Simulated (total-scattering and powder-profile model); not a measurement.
# How small crystallites broaden the lines of NaTi₂O₄

NaTi₂O₄ in the orthorhombic space group Pnma, with a = 9.261 Å, b = 2.956 Å and c = 10.754 Å. The lines were simulated for Cu Kα₁ radiation with everything equal but the crystallites: large ones, ones of 30 nm and 8 nm, and ones with a microstrain of 0.4 %. The left panel shows the shape that the simulation gives one line, without its neighbours; the right one shows the widths of all lines.

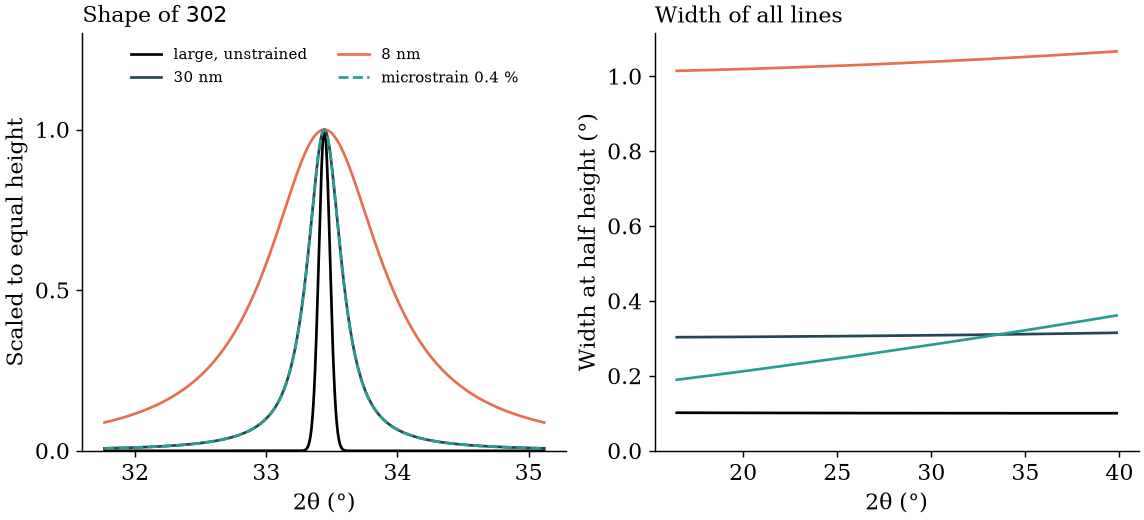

(302) at 33.4° is 0.101° wide for large, unstrained crystallites, which is the instrument's share, and 1.048° for crystallites of 8 nm. Scherrer's formula D = 0.9λ/(β cos θ), with the difference of 0.947° as β, gives 8.8 nm against the 8 nm put in; the two widths don't simply add, since the instrument's part is Gaussian and that of the size Lorentzian. Microstrain, a spread of the lattice constants, broadens lines by 4ε tan θ and so acts most at high angles (0.190° to 0.361° wide over this range at 0.4 %), while the size broadens them by 1/cos θ, nearly evenly at low angles. That difference tells the two apart.
